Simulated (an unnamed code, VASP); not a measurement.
## TaP in two plane-wave programs

One calculation is typed for both programs; each brings its own data sets and cutoff. How far apart do they land?

Method: plane waves, with VASP 6.6.1 beside it; single point at PBEsol, in the unnamed code.

## (1) Set-up

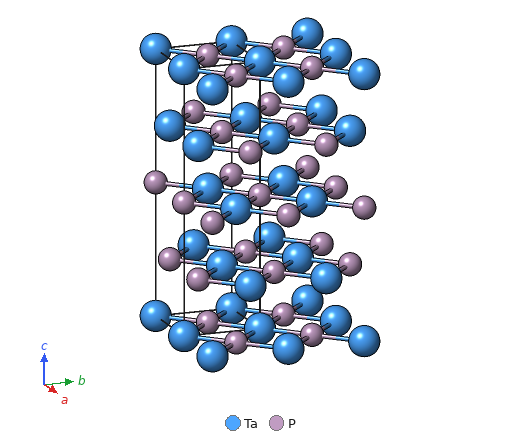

Start, viewed slightly off an axis; tantalum blue, phosphorus pink. 2×2×1 cells are drawn. This picture shows the conventional cell, with its axes. Some periodic images of atoms are drawn too.

## (2) the unnamed code: single point, PBEsol

The unnamed code runs on its default PAW (the set named soft_2) files.

With cell and atoms fixed, the geometry can't cause a difference; cores, projectors, grids and the points listed under the comparison can.

Contents of input.yaml:

```yaml
crystal:
  lattice:
    - [-1.665, 1.665, 5.695]
    - [1.665, -1.665, 5.695]
    - [1.665, 1.665, -5.695]
  atoms:
    - { symbol: Ta, position: [0.75, 0.25, 0.5] }
    - { symbol: Ta, position: [0.0, 0.0, 0.0] }
    - { symbol: P, position: [0.25, 0.75, 0.5] }
    - { symbol: P, position: [0.5, 0.5, 0.0] }
hamiltonian:
  xc: pbesol
  pseudopotentials: { kind: paw }
kpoints:
  mp_grid: { grid: [10, 10, 10] }
scf:
  occupations: { method: gaussian, width: 0.05 }
  n_extra_bands: 5
output:
  forces: true
  stress: true
  eigenvalues: true
```

Command:

```console
dft run input.yaml --threads 2 --pin off --max-ram 4608MiB --backend cpu --events-out ev --progress --plain --runs-dir out
```

Numbers of over 12 decimals in the logs are rounded to 6 here.

The log of the run:

```text
basis.fft_grid_basis auto: the FFT boxes are laid along the combinations [[1, 0, 1], [0, 1, 1], [0, 0, 1]] of the cell's own vectors, 3.330, 3.330 and 6.163 Å long. The dense box has 24×24×45 points. Along the cell's own vectors, as sized, it would have 45×45×45, 3.52 times as many. Of the 16 symmetry operations that the crystal satisfies within crystal.symmetry.tolerance (time reversal apart; of a slab, those that k [...]
scf.n_extra_bands = 5 over 18 filled bands (N_el = 36.0): the run solves 23 bands
Engine: dft, aarch64-unknown-linux-gnu
Pseudopotentials: kind: paw
Pseudopotential: Ta, paw, valence charge 13, recommended cutoff 420 eV (normal), Ta.paw
Pseudopotential: P, paw, valence charge 5, recommended cutoff 420 eV (normal), P.paw
Functional definition: PBEsol
  exchange = pbesol_x
  correlation = pbesol_c
Crystal: 4 atoms, lattice volume = 63.151 Å³
Basis set: ecut = 420 eV, 1215 PW (Γ), FFT grids on a1+a3, a2+a3, a3, exchange–correlation on 48×48×90 points (8 copies of the dense FFT grid, shifted against one another)
Bands: 23, of which v1, the nominal top of the filled ones, is band 18 counted from 1 (17 counted from 0)
Symmetry: 16 space group operations
Space group: I41/amd (ITA 141), of the structure as read, at distance tolerance 4.0e-5 Å
k-points: 102 of 1000
Non-local potential: Ta, projectors of the file, l = 0: 3, l = 1: 2, l = 2: 2, l = 3: 1
Non-local potential: P, projectors of the file, l = 0: 2, l = 1: 2, l = 2: 2
PAW form: soft (Blöchl's): semilocal exchange-correlation on the pseudo side does not see the compensation charge
PAW frozen core: Ta, regenerated for the run's functional, and the local potential with it (the file was generated under x = pbe(κ = 0.804, μ = 0.219515), c = pbe(β = 0.066725))
PAW frozen core: P, regenerated for the run's functional, and the local potential with it (the file was generated under x = pbe(κ = 0.804, μ = 0.219515), c = pbe(β = 0.066725))
PAW one-centre angular grid: Ta, 590 points (default); XC on 64 Gauss nodes
PAW one-centre angular grid: P, 110 points (default); XC on 64 Gauss nodes
Initial density: superposition of atomic densities (neutral atoms: chi_scale 0, normalization atom), corrected by the library's trained network
Initial wavefunctions: pseudopotential atomic-orbital guess
Functional: x = pbesol(κ = 0.804, μ = 0.123457), c = pbesol(β = 0.046)
SCF iter   1: F=—  HF=-21093.697440 eV  |F-HF|=—  |Δ(HF+E_count)|=         —  Δρ=5.81e-3  dr2=2.96e-2  ethr=1.77e-3  ⟨swp⟩=5.9  Hψ=11931  notcnv=0
preconditioner: auto → Kerker (q_TF=auto, 2.484 Å⁻¹)  [metal: Δε(μ)=0.010 eV  Ē_g=7.277 eV  σ=0.050 eV  W_gap=0.11  n_scr=12 (ndim 8)  ℏωp=20.9 eV  f_vac=0.000  D(μ)=3.50/eV (n_scr^D=32)]
SCF iter   2: F=—  HF=-21093.692534 eV  |F-HF|=—  |Δ(HF+E_count)|=   4.91e-3  Δρ=2.81e-3  dr2=5.19e-3  ethr=8.23e-5  ⟨swp⟩=1.2  Hψ=3186  notcnv=0  defer=2
SCF iter   3: F=—  HF=-21093.691635 eV  |F-HF|=—  |Δ(HF+E_count)|=   8.99e-4  Δρ=7.86e-4  dr2=3.71e-4  ethr=1.44e-5  ⟨swp⟩=2.6  Hψ=3297  notcnv=0  defer=2
SCF iter   4: F=—  HF=-21093.691561 eV  |F-HF|=—  |Δ(HF+E_count)|=   7.42e-5  Δρ=9.98e-5  dr2=5.17e-6  ethr=1.03e-6  ⟨swp⟩=2.1  Hψ=3126  notcnv=0  defer=2
SCF iter   5: F=—  HF=-21093.691550 eV  |F-HF|=—  |Δ(HF+E_count)|=   1.07e-5  Δρ=1.53e-5  dr2=8.26e-8  ethr=1.44e-8  ⟨swp⟩=2.0  Hψ=3160  notcnv=0  defer=2
SCF iter   6: F=-21093.691550 eV  HF=-21093.691550 eV  |F-HF|=1.32e-9  |Δ(HF+E_count)|=   2.38e-8  Δρ=2.09e-6  dr2=2.96e-9  ethr=2.29e-10  ⟨swp⟩=4.8  Hψ=10324  notcnv=0
SCF 1 converged in 6 iterations: F = -21093.691550 eV  dr2 = 2.96e-9
  greatest PAW one-centre occupation: 1.000 electrons in one spin orbital (limit 2), on the Ta atom at site 1 (counted from 0), in its partial waves of l = 0
SCF converged after 6 iterations
Free energy (F): -21093.691550 eV
Harris-Foulkes:  -21093.691550 eV  (|F-HF|=1.32e-9)
Internal energy: -21093.687627 eV  (E = F + TS)
E sigma→0 (E₀):  -21093.689588 eV
Entropy (-TS):   -0.003923 eV (-0.981 meV/atom)
Fermi energy:    16.203369 eV
--- Per-component energies (eV) ---
  E_band       = -213.336493
  E_kinetic    = 887.509736
  E_local      = -1459.924097  (includes V_loc(G=0)·N_el)
  E_nonlocal   = 105.424481
  E_hartree    = 519.117764
  E_xc         = -561.498852
  E_vxc        = -536.123378  (∫ρ·V_xc dr)
  E_paw        = -17655.425613  (= ΣΔE_a)
  E_vpaw       = -248.457959  (= ΣTr[D̂ρ^β])
  E_aug_tail   = 0.000286  (compensation charges beyond the density's cutoff)
  E_ewald      = -2929.410816
  E_core_change = 0.519485  (= ΣΔE_core)
  E_smearing   = -0.003923  (= −TS)
  E_closure    = 0.000000  (closes the sum)
  Σ components = -21093.691550   (vs F -21093.691550, Δ=0.00e0)
--- Forces (eV/Å), atoms counted from 1 ---
  atom   1  Ta     0.00000000     0.00000000     0.00000000
  atom   2  Ta     0.00000000    -0.00000000    -0.00000000
  atom   3  P      0.00000000     0.00000000     0.00000000
  atom   4  P     -0.00000000    -0.00000000    -0.00000000
  max |Σ_I F_I| component: 6.94e-18 eV/Å
--- Stress (GPa, compression-positive) ---
       26.967294      -0.000000       0.000000
       -0.000000      26.967294       0.000000
        0.000000       0.000000     -16.339273
  P = ⅓ Tr σ = 12.5318 GPa (125.318 kbar)
--- Band table (eV; the first three rows and the last of 102) ---
  k-point 0: bands = [... 14 lower, 14.9547, 14.9547, 15.1281, 15.1281, 15.6058, 16.1355, 17.0379, 17.4593, ... 1 higher]
  k-point 1: bands = [... 14 lower, 13.0874, 14.3127, 15.4213, 15.8270, 16.2045, 16.4537, 16.7094, 17.7366, ... 1 higher]
  k-point 2: bands = [... 14 lower, 12.1920, 14.4520, 15.3255, 15.4278, 16.5383, 17.3878, 17.5949, 18.4374, ... 1 higher]
  k-point 101: bands = [... 14 lower, 14.8715, 14.8715, 15.4849, 15.4849, 15.8610, 15.8610, 16.2364, 16.2364, ... 1 higher]
```

Elapsed: 7.5 s, on 2 threads of Arm Neoverse N1, shared host; peak memory 0.38 GiB; 14 s of CPU time.

The run ends at a pressure of 12.53 GPa.

## (3) VASP: single point, PBEsol

The same cell, functional, mesh and smearing now go to VASP, with its own data sets and cutoff.

Lines of VASP's logs that name or quote its potential files are left out.

Contents of INCAR:

```
SYSTEM = TaP
PREC = Accurate
ENCUT = 400
EDIFF = 1E-05
NELM = 100
ISMEAR = 0
SIGMA = 0.05
LREAL = .FALSE.
ALGO = Normal
GGA = PS
NBANDS = 22
LASPH = .TRUE.
LORBIT = 11
LWAVE = .FALSE.
LCHARG = .FALSE.
KPAR = 4
```

Contents of POSCAR:

```
TaP
1.0
   -1.6650000000      1.6650000000      5.6950000000
    1.6650000000     -1.6650000000      5.6950000000
    1.6650000000      1.6650000000     -5.6950000000
Ta P
2 2
Direct
    0.7500000000      0.2500000000      0.5000000000
    0.0000000000      0.0000000000      0.0000000000
    0.2500000000      0.7500000000      0.5000000000
    0.5000000000      0.5000000000      0.0000000000
```

Contents of KPOINTS:

```
Automatic mesh
0
Gamma
10 10 10
0 0 0
```

PAW data sets: Ta_pv and P (PBE family, release 64).

Command:

```console
mpirun -np 4 vasp_std
```

The log of the run:

```text
[banner, memory and clock lines left out]
running    4 mpi-ranks, on    1 nodes
 distrk:  each k-point on    1 cores,    4 groups
 distr:  one band on    1 cores,    1 groups

 POSCAR found type information on POSCAR TaP
 POSCAR found :  2 types and       4 ions
|                                                                             |
|               ----> ADVICE to this user running VASP <----                  |
|                                                                             |
|     You enforced a specific xc type in the INCAR file but a different       |
|     [... a line on the potential file left out ...]
|     I HOPE YOU KNOW WHAT YOU ARE DOING!                                     |
|                                                                             |

 LDA part: xc-table for (Slater+PW92), standard interpolation
 POSCAR, INCAR and KPOINTS ok, starting setup
 FFT: planning ... GRIDC
 FFT: planning ... GRID_SOFT
 FFT: planning ... GRID
 WAVECAR not read
 entering main loop
       N       E                     dE             d eps       ncg     rms          rms(c)
DAV:   1     0.209241427358E+03    0.20924E+03   -0.14521E+04  4576   0.117E+03
DAV:   2    -0.299880069760E+02   -0.23923E+03   -0.22996E+03  5222   0.338E+02
DAV:   3    -0.389603162563E+02   -0.89723E+01   -0.87086E+01  5868   0.604E+01
DAV:   4    -0.391126292755E+02   -0.15231E+00   -0.15139E+00  5418   0.762E+00
DAV:   5    -0.391165021355E+02   -0.38729E-02   -0.38696E-02  6046   0.981E-01    0.276E+01
DAV:   6    -0.373322052384E+02    0.17843E+01   -0.54506E+00  5518   0.147E+01    0.128E+01
DAV:   7    -0.371933112753E+02    0.13889E+00   -0.34932E-01  5454   0.356E+00    0.461E+00
DAV:   8    -0.371744265207E+02    0.18885E-01   -0.42588E-02  5562   0.111E+00    0.335E-01
DAV:   9    -0.371741215161E+02    0.30500E-03   -0.24588E-03  5492   0.309E-01    0.182E-01
DAV:  10    -0.371740929149E+02    0.28601E-04   -0.26873E-04  5518   0.144E-01    0.311E-02
DAV:  11    -0.371740873228E+02    0.55921E-05   -0.19616E-05  4022   0.350E-02
   1 F= -.37174087E+02 E0= -.37172079E+02  d E =-.401744E-02
```

From OUTCAR (step 3):

```text
ion  position               nearest neighbor table
   1  0.750  0.250  0.500-   3 2.35   3 2.35   3 2.35   3 2.35   2 3.30   2 3.30   2 3.30   2 3.30

  LATTYP: Found a body centered tetragonal cell.
 ALAT       =     3.3300000000
 C/A-ratio  =     3.4204204204

 Subroutine GETGRP returns: Found 16 space group operations
 (whereof  8 operations were pure point group operations)

The static configuration has the point symmetry D_2d.
 The point group associated with its full space group is D_4h.

 Found    102 irreducible k-points:

   k-points           NKPTS =    102   k-points in BZ     NKDIM =    102   number of bands    NBANDS=     22

   dimension x,y,z NGX =    40 NGY =   40 NGZ =   40
   dimension x,y,z NGXF=    80 NGYF=   80 NGZF=   80

   ENCUT  =  400.0 eV  29.40 Ry    5.42 a.u.  10.05 10.05 10.05*2*pi/ulx,y,z

   NELECT =      32.0000    total number of electrons

 k-points in reciprocal lattice and weights: Automatic mesh
   0.00000000  0.00000000  0.00000000       0.001
   0.10000000 -0.00000000  0.00000000       0.008
   0.20000000 -0.00000000  0.00000000       0.008
   0.30000000  0.00000000  0.00000000       0.008
   0.40000000 -0.00000000  0.00000000       0.008
   0.50000000 -0.00000000  0.00000000       0.004
   0.10000000  0.10000000  0.00000000       0.008
   0.20000000  0.10000000  0.00000000       0.016
   0.30000000  0.10000000  0.00000000       0.016
[...]
-0.40000000 -0.40000000  0.40000000       0.002
   0.50000000  0.50000000  0.50000000       0.001

 average (electrostatic) potential at core
       1 -34.6109       2 -34.6109       3 -81.0505       4 -81.0505

 E-fermi :   8.0790

 k-point     1 :       0.0000    0.0000    0.0000
  band No.  band energies     occupation
    ...
     14       6.8298      2.00000
     15       7.0034      2.00000
     16       7.0034      2.00000
     17       7.4799      2.00000
     18       8.0117      1.94298
     19       8.9037      0.00000
     20       9.3375      0.00000
     21       9.3375      0.00000
     22       9.7147      0.00000

 k-point     2 :       0.1000   -0.0000    0.0000
  band No.  band energies     occupation
    ...
     12       5.7110      2.00000
     13       6.0101      2.00000
     14       6.0501      2.00000
     15       6.6924      2.00000
     16       6.9521      2.00000
     17       8.1873      0.00220
     18       8.3073      0.00000
     19       8.7569      0.00000
     20       9.7237      0.00000
     21       9.9065      0.00000
    ...

 k-point     3 :       0.2000   -0.0000    0.0000
  band No.  band energies     occupation
    ...
     13       4.9294      2.00000
     14       6.0334      2.00000
     15       6.6975      2.00000
     16       7.1511      2.00000
     17       7.6113      2.00000
     18       8.5205      0.00000
     19       9.4705      0.00000
     20       9.8710      0.00000
     21      10.5421      0.00000
     22      11.5829      0.00000

  Total       10.8247299     10.8247299     -6.3982800      0.0000000      0.0000000      0.0000000
  in kB      274.6284048    274.6284048   -162.3273241      0.0000000      0.0000000      0.0000000
  external PRESSURE =     128.9764951 kB  Pullay stress =       0.0000000 kB

  energy-cutoff  :      400.00
  volume of cell :       63.15
      direct lattice vectors                 reciprocal lattice vectors
    -1.665000000  1.665000000  5.695000000     0.000000000  0.300300300  0.087796313
     1.665000000 -1.665000000  5.695000000     0.300300300  0.000000000  0.087796313
     1.665000000  1.665000000 -5.695000000     0.300300300  0.300300300  0.000000000

 POSITION                                       TOTAL-FORCE (eV/Angst)
 -----------------------------------------------------------------------------------
      0.00000      1.66500      2.84750        -0.000000      0.000000     -0.000000
      0.00000      0.00000      0.00000         0.000000     -0.000000      0.000000
      1.66500      0.00000      2.84750        -0.000000     -0.000000     -0.000000
      0.00000      0.00000      5.69500         0.000000      0.000000     -0.000000
 -----------------------------------------------------------------------------------
    total drift:                                0.000000     -0.000000     -0.000000

  FREE ENERGIE OF THE ION-ELECTRON SYSTEM (eV)
  ---------------------------------------------------
  free  energy   TOTEN  =       -37.1740873228 eV

  energy  without entropy=      -37.1700698812  energy(sigma->0) =      -37.17207860

 total charge
# of ion       s       p       d       tot
------------------------------------------
    1        0.299   6.201   2.559   9.060
    2        0.299   6.201   2.559   9.060
    3        1.058   1.525   0.000   2.583
    4        1.058   1.525   0.000   2.583
--------------------------------------------------
tot          2.714  15.454   5.119  23.286

[... 3 further parts left out ...]
```

The run ends at a pressure of 12.90 GPa.

## (4) Side by side

Known differences besides the PAW data sets themselves: the data sets hold 36 valence electrons in the unnamed code (default PAW (the set named soft_2) files) and 32 in VASP; the cutoff is 420 eV in the unnamed code and 400 eV in VASP; the unnamed code makes its cores anew for this functional, VASP keeps those of its PBE data sets. Total energies have different zeros and are not compared.

Both answers:

```csv
quantity,unnamed code,VASP,difference
pressure (GPa),12.53,12.90,-0.37
```

The unnamed code's pressure holds a Pulay correction of 0.06 GPa; VASP's holds none.

## (5) What came out

```yaml
difference_in_pressure_single_point_pbesol: -0.37 GPa
```

The difference in pressure is -0.37 GPa (single point, PBEsol), within the 1 GPa picked in this series as the mark of a large difference. 1 further run on this material is not shown. How closely two codes agree says nothing of how well the functional describes the real material.

[Lines on the potential files, build, host, timing and source positions are cut from VASP's logs without a mark.]

[Logs are printed without paths, hosts, clocks, repeated set-up lines and the standing remarks that a program may print on its own settings, such as how far it seeks lower states.]

[Hosts, paths, dates, database ids (printed as entryN), source tags and the programs' standing remarks are cut or masked in the printed files.]
